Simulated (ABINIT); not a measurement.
## Positron calculation of Ca3SnO (part 1 of 2)

System: Ca3SnO (Pm-3m, 5 atoms in the cell).
Method: Kohn-Sham DFT of a periodic cell, PBEsol, JTH PAW PBE v2.0, no spin polarisation (ABINIT 10.8.3).

The structure derives from an entry of the Crystallography Open Database.

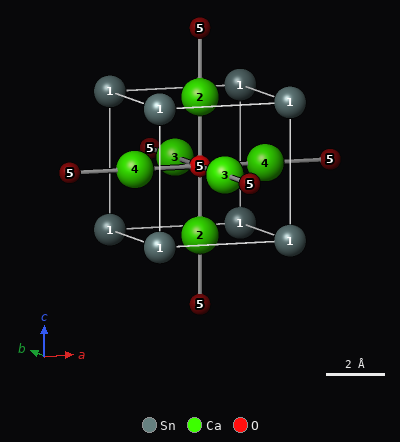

Fig. 1: The structure (ball-and-stick view of the cell of the calculation, seen slightly off an axis; neighbours outside the cell are drawn fainter; atoms are numbered from 1 in the order of the input).

Input file
```
ndtset 2

pp_dirpath "./"
pseudos "Sn.GGA_PBE-JTH.xml, Ca.GGA_PBE-JTH.xml, O.GGA_PBE-JTH.xml"

acell 3*1.0 Angstrom
rprim
     4.8340000000     0.0000000000     0.0000000000
     0.0000000000     4.8340000000     0.0000000000
     0.0000000000     0.0000000000     4.8340000000
ntypat 3
znucl 50 20 8
natom 5
typat 1 2 2 2 3
xred
            0.0            0.0            0.0
            1/2            1/2            0.0
            1/2            0.0            1/2
            0.0            1/2            1/2
            1/2            1/2            1/2

ecut 19.0
pawecutdg 38.0

ixc -116133

nstep 80

iomode 3
prteig 0
prtebands 0
prtwf 0

kptopt1 1
ngkpt1 4 4 4
nshiftk1 1
shiftk1 0.0 0.0 0.0
nband1 30
occopt1 3
tsmear1 0.00183747
tolvrs1 1.0e-10
prtden1 1

positron2 1
ixcpositron2 11
getden2 1
kptopt2 0
nkpt2 1
kpt2 0.0 0.0 0.0
nband2 1
occopt2 2
occ2 1.0
posocc2 1.0
toldfe2 1.0e-9
optforces2 0
optstress2 0
prtden2 0
```

Machine: 1 thread of Arm Neoverse V2, 24 GiB of memory available, shared host.

Launch command:
```bash
abinit run.abi > log 2>&1
```

Log
```
.Version 10.8.3 of ABINIT
 DATASET    1 : space group Pm -3 m (#221); Bravais cP (primitive cubic)
================================================================================
 Values of the parameters that define the memory need for DATASET  1.
     intxc =       0    ionmov =       0      iscf =      17    lmnmax =      18
     lnmax =       6     mgfft =      36  mpssoang =       3    mqgrid =    3001
     natom =       5  nloc_mem =       2    nspden =       1   nspinor =       1
    nsppol =       1      nsym =      48    n1xccc =       1    ntypat =       3
    occopt =       3   xclevel =       2
       mpw =        3031          nfft =       46656          nkpt =          10
 PAW method is used; the additional fine FFT grid is defined by:
   mgfftf=        54    nfftf =    157464
================================================================================
================================================================================

 DATASET    2 : space group Pm -3 m (#221); Bravais cP (primitive cubic)
================================================================================
 Values of the parameters that define the memory need for DATASET  2.
     intxc =       0    ionmov =       0      iscf =      17    lmnmax =      18
     lnmax =       6     mgfft =      36  mpssoang =       3    mqgrid =    3001
     natom =       5  nloc_mem =       2    nspden =       1   nspinor =       1
    nsppol =       1      nsym =      48    n1xccc =       1    ntypat =       3
    occopt =       2   xclevel =       2
       mpw =        1485          nfft =       46656          nkpt =           1
 PAW method is used; the additional fine FFT grid is defined by:
   mgfftf=        54    nfftf =    157464
================================================================================
================================================================================

--------------------------------------------------------------------------------
------------- Echo of variables that govern the present computation ------------
--------------------------------------------------------------------------------
 -outvars: echo values of preprocessed input variables --------
            acell      1.8897261259E+00  1.8897261259E+00  1.8897261259E+00 Bohr
              amu      1.18710000E+02  4.00780000E+01  1.59994000E+01
             ecut      1.90000000E+01 Hartree
           getden1          0
           getden2          1
              ixc     -116133
      ixcpositron1          1
      ixcpositron2         11
           jdtset        1    2
           kptopt1          1
           kptopt2          0
         kptrlatt        4    0    0      0    4    0      0    0    4
          kptrlen1     3.65397444E+01
          kptrlen2     3.00000000E+01
            natom           5
            nband1         30
            nband2          1
           ndtset           2
            ngfft          36      36      36
          ngfftdg          54      54      54
             nkpt1         10
             nkpt2          1
            nstep          80
             nsym          48
           ntypat           3
           occopt1          3
           occopt2          2
        optforces1          2
        optforces2          0
        optstress1          1
        optstress2          0
        pawecutdg      3.80000000E+01 Hartree
         positron1          0
         positron2          1
           prtden1          1
           prtden2          0
        prtebands           0
           prteig           0
            prtwf           0
            rprim      4.8340000000E+00  0.0000000000E+00  0.0000000000E+00
                       0.0000000000E+00  4.8340000000E+00  0.0000000000E+00
                       0.0000000000E+00  0.0000000000E+00  4.8340000000E+00
           shiftk1     0.00000000E+00  0.00000000E+00  0.00000000E+00
           shiftk2     5.00000000E-01  5.00000000E-01  5.00000000E-01
          spgroup         221
           toldfe1     0.00000000E+00 Hartree
           toldfe2     1.00000000E-09 Hartree
           tolvrs1     1.00000000E-10
           tolvrs2     0.00000000E+00
           tsmear1     1.83747000E-03 Hartree
           tsmear2     1.00000000E-02 Hartree
            typat      1  2  2  2  3
           useylm           1
           xangst      0.0000000000E+00  0.0000000000E+00  0.0000000000E+00
                       2.4170000000E+00  2.4170000000E+00  0.0000000000E+00
                       2.4170000000E+00  0.0000000000E+00  2.4170000000E+00
                       0.0000000000E+00  2.4170000000E+00  2.4170000000E+00
                       2.4170000000E+00  2.4170000000E+00  2.4170000000E+00
            xcart      0.0000000000E+00  0.0000000000E+00  0.0000000000E+00
                       4.5674680463E+00  4.5674680463E+00  0.0000000000E+00
                       4.5674680463E+00  0.0000000000E+00  4.5674680463E+00
                       0.0000000000E+00  4.5674680463E+00  4.5674680463E+00
                       4.5674680463E+00  4.5674680463E+00  4.5674680463E+00
             xred      0.0000000000E+00  0.0000000000E+00  0.0000000000E+00
                       5.0000000000E-01  5.0000000000E-01  0.0000000000E+00
                       5.0000000000E-01  0.0000000000E+00  5.0000000000E-01
                       0.0000000000E+00  5.0000000000E-01  5.0000000000E-01
                       5.0000000000E-01  5.0000000000E-01  5.0000000000E-01
            znucl       50.00000   20.00000    8.00000

================================================================================

 chkinp: Checking input parameters for consistency, jdtset=   1.

 chkinp: Checking input parameters for consistency, jdtset=   2.

================================================================================
== DATASET  1 ==================================================================

--- !DatasetInfo
iteration_state: {dtset: 1, }
dimensions: {natom: 5, nkpt: 10, mband: 30, nsppol: 1, nspinor: 1, nspden: 1, mpw: 3031, }
cutoff_energies: {ecut:  19.0, pawecutdg:  38.0, }
electrons: {nelect:   5.00000000E+01, charge:   0.00000000E+00, occopt:   3.00000000E+00, tsmear:   1.83747000E-03, }
meta: {optdriver: 0, ionmov: 0, optcell: 0, iscf: 17, paral_kgb: 0, }
...

 Real(R)+Recip(G) space primitive vectors, cartesian coordinates (Bohr,Bohr^-1):
 R(1)=  9.1349361  0.0000000  0.0000000  G(1)=  0.1094698  0.0000000  0.0000000
 R(2)=  0.0000000  9.1349361  0.0000000  G(2)=  0.0000000  0.1094698  0.0000000
 R(3)=  0.0000000  0.0000000  9.1349361  G(3)=  0.0000000  0.0000000  0.1094698
 Unit cell volume ucvol=  7.6228354E+02 bohr^3
 Angles (23,13,12)=  9.00000000E+01  9.00000000E+01  9.00000000E+01 degrees

 Coarse grid specifications (used for wave-functions):

 getcut: wavevector=  0.0000  0.0000  0.0000  ngfft=  36  36  36
         ecut(hartree)=     19.000   => boxcut(ratio)=   2.00842

 Fine grid specifications (used for densities):

 getcut: wavevector=  0.0000  0.0000  0.0000  ngfft=  54  54  54
         ecut(hartree)=     38.000   => boxcut(ratio)=   2.13025

--- Pseudopotential description ------------------------------------------------
- pspini: atom type   1  psp file is ./Sn.GGA_PBE-JTH.xml
 Pseudopotential format is: paw10
 basis_size (lnmax)=  6 (lmn_size= 18), orbitals=   0   0   1   1   2   2
 Spheres core radius: rc_sph= 2.51086398
 Shapefunction is BESSEL type: shapef(r,l)=aa(1,l)*jl(q(1,l)*r)+aa(2,l)*jl(q(2,l)*r)
 Radius for shape functions =  1.40702157
 Compensation charge density is not taken into account in XC energy/potential

- pspini: atom type   2  psp file is ./Ca.GGA_PBE-JTH.xml
 Pseudopotential format is: paw10
 basis_size (lnmax)=  6 (lmn_size= 18), orbitals=   0   0   1   1   2   2
 Spheres core radius: rc_sph= 1.91415326
 Shapefunction is SIN type: shapef(r)=[sin(pi*r/rshp)/(pi*r/rshp)]**2
 Radius for shape functions =  1.70813664
 Compensation charge density is not taken into account in XC energy/potential

- pspini: atom type   3  psp file is ./O.GGA_PBE-JTH.xml
 Pseudopotential format is: paw10
 basis_size (lnmax)=  4 (lmn_size=  8), orbitals=   0   0   1   1
 Spheres core radius: rc_sph= 1.41465230
 Shapefunction is SIN type: shapef(r)=[sin(pi*r/rshp)/(pi*r/rshp)]**2
 Radius for shape functions =  1.20231231
 Compensation charge density is not taken into account in XC energy/potential

   3.94937359E+03                                ecore*ucvol(ha*bohr**3)
--------------------------------------------------------------------------------

================================================================================

--- !BeginCycle
iteration_state: {dtset: 1, }
solver: {iscf: 17, nstep: 80, nline: 4, wfoptalg: 10, }
tolerances: {tolvrs: 1.00E-10, }
...

     iter   Etot(hartree)      deltaE(h)  residm     nres2
 ETOT  1  -196.81583215101    -1.968E+02 2.495E-01 1.249E+01
 ETOT  2  -197.02129715650    -2.055E-01 2.823E-02 6.670E+00
 ETOT  3  -197.01293171216     8.365E-03 1.561E-02 6.441E-01
 ETOT  4  -197.01199167228     9.400E-04 9.519E-03 2.128E-01
 ETOT  5  -197.01173309779     2.586E-04 1.118E-02 1.661E-02
 ETOT  6  -197.01173772472    -4.627E-06 1.991E-03 5.739E-03
 ETOT  7  -197.01172243228     1.529E-05 2.117E-03 2.035E-04
 ETOT  8  -197.01172222551     2.068E-07 7.016E-04 2.849E-06
 ETOT  9  -197.01172223219    -6.681E-09 4.317E-04 8.387E-07
 ETOT 10  -197.01172223247    -2.747E-10 4.235E-04 2.147E-07
 ETOT 11  -197.01172223213     3.421E-10 2.646E-04 2.999E-08
 ETOT 12  -197.01172223210     2.930E-11 5.546E-04 1.133E-10
 ETOT 13  -197.01172223211    -1.182E-11 2.144E-04 2.689E-10
 ETOT 14  -197.01172223210     4.860E-12 6.347E-04 1.651E-11

 At SCF step   14       nres2   =  1.65E-11 < tolvrs=  1.00E-10 =>converged.

 Cartesian components of stress tensor (hartree/bohr^3)
  sigma(1 1)=  8.49409053E-05  sigma(3 2)=  0.00000000E+00
  sigma(2 2)=  8.49409053E-05  sigma(3 1)=  0.00000000E+00
  sigma(3 3)=  8.49409053E-05  sigma(2 1)=  0.00000000E+00

--- !ResultsGS
iteration_state: {dtset: 1, }
comment   : Summary of ground state results
lattice_vectors:
- [  9.1349361,   0.0000000,   0.0000000, ]
- [  0.0000000,   9.1349361,   0.0000000, ]
- [  0.0000000,   0.0000000,   9.1349361, ]
lattice_lengths: [   9.13494,    9.13494,    9.13494, ]
lattice_angles: [ 90.000,  90.000,  90.000, ] # degrees, (23, 13, 12)
lattice_volume:   7.6228354E+02
convergence: {deltae:  4.860E-12, res2:  1.651E-11, residm:  6.347E-04, diffor: null, }
etotal    :  -1.97011722E+02
entropy   :   0.00000000E+00
fermie    :   2.33327076E-01
cartesian_stress_tensor: # hartree/bohr^3
- [  8.49409053E-05,   0.00000000E+00,   0.00000000E+00, ]
- [  0.00000000E+00,   8.49409053E-05,   0.00000000E+00, ]
- [  0.00000000E+00,   0.00000000E+00,   8.49409053E-05, ]
pressure_GPa:  -2.4990E+00
xred      :
- [  0.0000E+00,   0.0000E+00,   0.0000E+00, Sn]
- [  5.0000E-01,   5.0000E-01,   0.0000E+00, Ca]
- [  5.0000E-01,   0.0000E+00,   5.0000E-01, Ca]
- [  0.0000E+00,   5.0000E-01,   5.0000E-01, Ca]
- [  5.0000E-01,   5.0000E-01,   5.0000E-01,  O]
cartesian_forces: # hartree/bohr
- [ -0.00000000E+00,  -0.00000000E+00,  -0.00000000E+00, ]
- [ -0.00000000E+00,  -0.00000000E+00,  -0.00000000E+00, ]
- [ -0.00000000E+00,  -0.00000000E+00,  -0.00000000E+00, ]
- [ -0.00000000E+00,  -0.00000000E+00,  -0.00000000E+00, ]
- [ -0.00000000E+00,  -0.00000000E+00,  -0.00000000E+00, ]
force_length_stats: {min:   0.00000000E+00, max:   0.00000000E+00, mean:   0.00000000E+00, }
...

 Integrated electronic density in atomic spheres:
 ------------------------------------------------
 Atom  Sphere_radius  Integrated_density
    1        2.51086         12.00613821
    2        1.91415          7.42640098
    3        1.91415          7.42640098
    4        1.91415          7.42640098
    5        1.41465          4.50883065

================================================================================

 ----iterations are completed or convergence reached----

 Mean square residual over all n,k,spin=   31.634E-07; max=  63.469E-05
 reduced coordinates (array xred) for    5 atoms
       0.000000000000      0.000000000000      0.000000000000
       0.500000000000      0.500000000000      0.000000000000
       0.500000000000      0.000000000000      0.500000000000
       0.000000000000      0.500000000000      0.500000000000
       0.500000000000      0.500000000000      0.500000000000
 rms dE/dt=  0.0000E+00; max dE/dt=  0.0000E+00; dE/dt below (all hartree)
    1       0.000000000000      0.000000000000      0.000000000000
    2       0.000000000000      0.000000000000      0.000000000000
    3       0.000000000000      0.000000000000      0.000000000000
    4       0.000000000000      0.000000000000      0.000000000000
    5       0.000000000000      0.000000000000      0.000000000000

 cartesian coordinates (angstrom) at end:
    1      0.00000000000000     0.00000000000000     0.00000000000000
    2      2.41700000000000     2.41700000000000     0.00000000000000
    3      2.41700000000000     0.00000000000000     2.41700000000000
    4      0.00000000000000     2.41700000000000     2.41700000000000
    5      2.41700000000000     2.41700000000000     2.41700000000000

 cartesian forces (hartree/bohr) at end:
    1     -0.00000000000000    -0.00000000000000    -0.00000000000000
    2     -0.00000000000000    -0.00000000000000    -0.00000000000000
    3     -0.00000000000000    -0.00000000000000    -0.00000000000000
    4     -0.00000000000000    -0.00000000000000    -0.00000000000000
    5     -0.00000000000000    -0.00000000000000    -0.00000000000000
 frms,max,avg= 0.0000000E+00 0.0000000E+00   0.000E+00  0.000E+00  0.000E+00 h/b
```

Cost: the ABINIT run behind this (5 atoms in its input) took 33 s (wall time) on one thread of Arm Neoverse V2. The machine was shared, so the time is rough.
